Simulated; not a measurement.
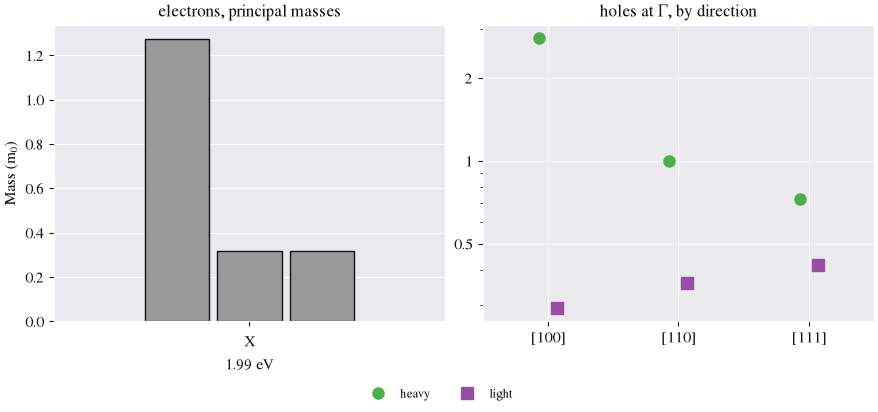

Effective masses at the band extrema of rocksalt BaS, space group Fm-3m, 2 atoms in the primitive cell, in a cell relaxed beforehand (cubic a = 6.333 Å), in units of the free-electron mass, from finite differences of the levels. Left, the three principal masses of each conduction valley, with its energy above the valence top; right, the masses of the bands that meet at the valence top. Each mass comes from the mean inverse mass of a pair of spin states, which spin-orbit coupling splits away from the extremum where the crystal has no centre of inversion.

PBEsol, all-electron LAPW, spin-orbit coupling, no magnetisation, 6×6×6 k mesh, fixed occupations.

**What are the masses of the lowest valley?**

It lies at X, 1.99 eV above the valence top, with one mass of 1.27 and two of 0.319. Its 3 equivalent valleys give a density-of-states mass N^(2/3) (m1 m2 m3)^(1/3) = 1.05, and averaged over them a conductivity mass 3/(1/m1 + 1/m2 + 1/m3) = 0.425.

**How do the hole masses depend on direction?**

Along [100] 2.78 and 0.293; along [110] 0.994 and 0.36; along [111] 0.725 and 0.416. In the Luttinger form that is γ1 = 1.89, γ2 = 0.76 and γ3 = 0.26.

Not shown: a further valence band at Γ, 0.146 eV under the top and another valence maximum at X, 0.051 eV under the top.

LDA, GGA and most meta-GGA functionals understate gaps. An understated gap makes light masses too light.

Timing: a run of the calculation behind this (2 atoms in its input) took 34 s (wall time) on one thread of Intel Xeon Platinum 8488C (Sapphire Rapids), with a peak memory of 0.41 GiB. Launch command: `dft run input.yaml --threads 1 --pin off --max-ram 3072MiB --backend cpu --events-out ev --progress --plain --runs-dir out`. The host was shared, and the program was a development build.
